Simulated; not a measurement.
**H₂O₂ (triplet): one geometry, many settings at distance O1–H3 along a hydrogen transfer = 0.892 Å**

What do other methods and options give for H₂O₂ (triplet) at this geometry, and how long do they take?

Computed with an electronic-structure code, Gaussian basis. Level: the settings change from run to run.

4 further runs of the same task are left out: 3 that didn't finish, 1 set aside as unsound or not needed.

## 1. What is computed

The geometry derives from fragments relaxed apart (PBE0/def2-TZVP) and kept rigid, so it is no stationary point. A hydrogen atom is moved between rigid fragments.

4 atoms, charge 0, spin multiplicity 3.

Atoms are counted from 1 here; the program's logs count them from 0.

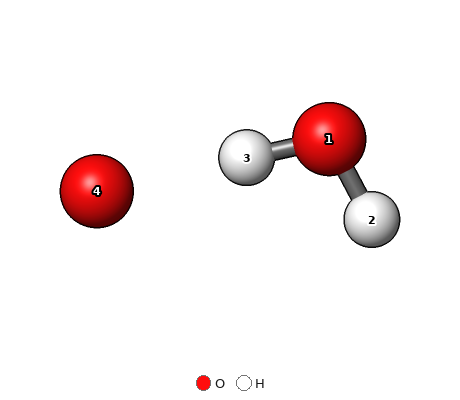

The geometry (oxygen red, hydrogen white); atoms are numbered from 1 in the order of the file.

## 2. NEVPT2(4,3)/cc-pVDZ

in.yaml reads:

```yaml
crystal:
  periodic: [false, false, false]
  atoms:
    - {symbol: O, position_ang: [-1.199667, -0.027457, 0.000000]}
    - {symbol: H, position_ang: [-1.448976, 0.899119, 0.000000]}
    - {symbol: H, position_ang: [-0.307667, -0.027457, 0.000000]}
    - {symbol: O, position_ang: [1.310333, -0.027457, 0.000000]}
basis:
  gaussian: {orbitals: cc-pVDZ}
magnetization: {spin_polarized: false, initial_magnetization: 2}
correlation: {method: sc_nevpt2, electrons: valence, active_space: {window: {electrons: 4, orbitals: 3}, states: [{multiplicity: 3, weights: [1, 1]}]}}
accuracy: high
```

The run is started by

```sh
> dft run in.yaml --threads 1 --pin off --events-out ev --progress --plain --max-ram 2393MiB
```

Output:

```text
Functional definition: HF
  name "HF"
  cite "Fock, Z. Phys. 61, 126 (1930) doi:10.1007/BF01340294"
  parent pbe
  exchange = exact_x
  correlation = 0
701 factors; integrals over basis functions are off by at most 3.4e-9 eV
mean field evaluation 1: about -4100.8369 eV, gradient 3.6e1 eV
mean field evaluation 2: about -4100.8584 eV, gradient 3.5e1 eV
mean field evaluation 4: about -4102.6973 eV, gradient 1.8e1 eV
mean field evaluation 8: about -4103.4340 eV, gradient 4.7e-1 eV
mean field evaluation 16: about -4103.4461 eV, gradient 4.0e-4 eV
mean field evaluation 32: about -4103.4206 eV, gradient 1.2e-1 eV
mean field evaluation 64: about -4103.3479 eV, gradient 3.7e-1 eV
mean field evaluation 96: about -4103.4460 eV, gradient 1.0e-1 eV
mean field evaluation 128: about -4103.4408 eV, gradient 9.0e-1 eV
mean field evaluation 160: about -4103.3888 eV, gradient 9.7e-1 eV
mean field -4103.44606453 eV, -150.7988614558 hartree, gradient 2.3e-8 eV, S^2 2.000000; 11 other end points of the search recorded, 0 dependent functions left out
reference -4103.44606453 eV, -150.7988614558 hartree; 10, 8 occupied and 28, 30 virtual orbitals, 701 factors
state -4103.41523110 eV, -150.7977283484 hartree
state -4103.32928183 eV, -150.7945697707 hartree
state -4103.41523110 eV, -150.7977283484 hartree; corrected -4111.73112333 eV, -151.1033317510 hartree
state -4103.32928183 eV, -150.7945697707 hartree; corrected -4111.66961293 eV, -151.1010712856 hartree
Total energy: -4111.70036813 eV, -151.1022015183 hartree
```

Run time: 1.4 s. Hardware: 1 thread of Arm Neoverse V2, shared host.

From the report: 4 determinants; active occupations (of the averaged states) 1.50, 1.50, 1.00.

## 3. CCSDT on UHF/STO-3G

in.yaml reads:

```yaml
crystal:
  periodic: [false, false, false]
  atoms:
    - {symbol: O, position_ang: [-1.199667, -0.027457, 0.000000]}
    - {symbol: H, position_ang: [-1.448976, 0.899119, 0.000000]}
    - {symbol: H, position_ang: [-0.307667, -0.027457, 0.000000]}
    - {symbol: O, position_ang: [1.310333, -0.027457, 0.000000]}
basis:
  gaussian: {orbitals: STO-3G}
magnetization: {spin_polarized: true, initial_magnetization: 2}
correlation: {method: ccsdt, electrons: all, diis_vectors: 2}
scf: {omitted_lower_state_checks: [cluster_reference]}
```

Launched as before.

Output (excerpt; [...] marks lines left out):

```text
Functional definition: HF
  name "HF"
  cite "Fock, Z. Phys. 61, 126 (1930) doi:10.1007/BF01340294"
  parent pbe
[...]
179 factors; integrals over basis functions are off by at most 5.9e-8 eV
[...]
mean field -4047.75549004 eV, -148.7522705919 hartree, gradient 2.0e-6 eV, S^2 2.000938; 10 other end points of the search recorded, 0 dependent functions left out
reference -4047.75549004 eV, -148.7522705919 hartree; 10, 8 occupied and 2, 4 virtual orbitals, 179 factors
second order -0.88636376 eV of doubles, -0.00000000 eV of singles
cycle   1  -1.10782187 eV  change   -2.2e-1 eV  update   3.1e-2
[...]
cycle  52  -1.21366428 eV  change   -4.4e-9 eV  update   1.7e-6
Total energy: -4048.96915433 eV, -148.7968719317 hartree
Checks for a lower state left out: cluster_reference
```

Run time: 0.51 s. Hardware: 1 thread of Arm Neoverse V2, shared host.

From the report: ⟨S²⟩ of the determinant 2.001 (pure triplet: 2.00); correlation -1.2137 eV; T1 0.004; largest double amplitude 0.05.

## 4. CCSD on UHF/cc-pVDZ

in.yaml, as its differences from that of step 3:

```diff
@@ -8,5 +8,5 @@
 basis:
-  gaussian: {orbitals: STO-3G}
+  gaussian: {orbitals: cc-pVDZ, point_charges: [{charge: -0.50, position_ang: [5.843, 0.297, 0.788]}]}
 magnetization: {spin_polarized: true, initial_magnetization: 2}
-correlation: {method: ccsdt, electrons: all, diis_vectors: 2}
-scf: {omitted_lower_state_checks: [cluster_reference]}
+correlation: {method: ccsd, electrons: valence}
+scf: {lower_state_search: off}
```

The command is unchanged.

Output (excerpt; [...] marks lines left out):

```text
Functional definition: HF
  name "HF"
  cite "Fock, Z. Phys. 61, 126 (1930) doi:10.1007/BF01340294"
  parent pbe
[...]
343 factors; integrals over basis functions are off by at most 1.5e-3 eV
[...]
mean field -4103.63830195 eV, -150.8059260506 hartree, gradient 2.8e-6 eV, S^2 2.006148; 0 other end points of the search recorded, 0 dependent functions left out
2 core orbitals not correlated: weight in the atoms' cores, before any rotation towards them, 1.000 or more for the frozen orbitals, at most 0.000 for the correlated occupied ones
reference -4103.63830195 eV, -150.8059260506 hartree; 8, 6 occupied and 28, 30 virtual orbitals, 343 factors
second order -8.28322979 eV of doubles, -0.00000000 eV of singles
cycle   1  -8.75386005 eV  change   -4.7e-1 eV  update   4.1e-2
[...]
cycle  17  -8.95065824 eV  change    8.1e-6 eV  update   1.5e-5
Total energy: -4112.58896019 eV, -151.1348566739 hartree
Checks for a lower state left out: stability, starts, cluster_reference, orbital_swaps, neighbouring_geometries, increment
```

Wall time 0.69 s (1 thread of Arm Neoverse V2, shared host).

From the report: ⟨S²⟩ of the determinant 2.006 (pure triplet: 2.00); correlation -8.9507 eV; T1 0.008; largest double amplitude 0.04.

## 5. CCSD on ROHF/cc-pVDZ

in.yaml reads:

```yaml
crystal:
  periodic: [false, false, false]
  atoms:
    - {symbol: O, position_ang: [-1.199667, -0.027457, 0.000000]}
    - {symbol: H, position_ang: [-1.448976, 0.899119, 0.000000]}
    - {symbol: H, position_ang: [-0.307667, -0.027457, 0.000000]}
    - {symbol: O, position_ang: [1.310333, -0.027457, 0.000000]}
basis:
  gaussian: {orbitals: cc-pVDZ}
magnetization: {spin_polarized: false, initial_magnetization: 2}
hamiltonian: {pseudopotentials: {relativity: scalar}}
correlation: {method: ccsd, electrons: valence}
```

Launched as before.

Output (excerpt; [...] marks lines left out):

```text
Functional definition: HF
  name "HF"
  cite "Fock, Z. Phys. 61, 126 (1930) doi:10.1007/BF01340294"
  parent pbe
[...]
343 factors; integrals over basis functions are off by at most 1.5e-3 eV
[...]
mean field -4106.10779253 eV, -150.8966781557 hartree, gradient 1.6e-6 eV, S^2 2.000000; 14 other end points of the search recorded, 0 dependent functions left out
[...]
determinant -4106.10779253 eV, -150.8966781557 hartree, with singles and doubles -4115.19672491 eV, -151.2306902599 hartree
determinant -4106.02057951 eV, -150.8934731365 hartree, with singles and doubles -4115.14160718 eV, -151.2286647207 hartree
determinant -4106.00132608 eV, -150.8927655859 hartree, with singles and doubles -4115.11736527 eV, -151.2277738469 hartree
determinant -4106.10779253 eV, -150.8966781557 hartree, with singles and doubles -4115.19749856 eV, -151.2307186911 hartree
determinant -4106.02057951 eV, -150.8934731365 hartree, with singles and doubles -4115.14193688 eV, -151.2286768368 hartree
determinant -4106.00132608 eV, -150.8927655859 hartree, with singles and doubles -4115.11773417 eV, -151.2277874036 hartree
2 core orbitals not correlated: weight in the atoms' cores, before any rotation towards them, 1.000 or more for the frozen orbitals, at most 0.000 for the correlated occupied ones
reference -4106.10779253 eV, -150.8966781557 hartree; 8, 6 occupied and 28, 30 virtual orbitals, 343 factors
second order -8.31942402 eV of doubles, -0.09971245 eV of singles
cycle   1  -9.08970613 eV  change   -1.0e-7 eV  update   3.1e-6
Total energy: -4115.19749866 eV, -151.2307186949 hartree
Relativity: scalar
```

Wall time 3.2 s (1 thread of Arm Neoverse V2, shared host).

From the report: correlation -9.0897 eV; T1 0.014; largest double amplitude 0.04.

## 6. The runs in one table

| level | correlated | functions | energy (eV) | time |
| --- | --- | --- | --- | --- |
| NEVPT2(4,3)/cc-pVDZ (mean of several states) | valence | 38 | -4111.7004 | 1.4 s |
| CCSDT on UHF/STO-3G | all | 12 | -4048.9692 | 0.51 s |
| CCSD on UHF/cc-pVDZ (beside a point charge) | valence | 38 | -4112.5890 | 0.69 s |
| CCSD on ROHF/cc-pVDZ (relativity set) | valence | 38 | -4115.1975 | 3.2 s |

## 7. Summary of results

```
quantity                                         value
    runs                                             4
quickest                   CCSDT on UHF/STO-3G, 0.51 s
 slowest  CCSD on ROHF/cc-pVDZ (relativity set), 3.2 s
```

Total energies in different bases, with other cores or another treatment of relativity can't be set against each other. CCSD on ROHF/cc-pVDZ (relativity set) took 6 times as long as CCSDT on UHF/STO-3G; the jobs differ in more than the method.
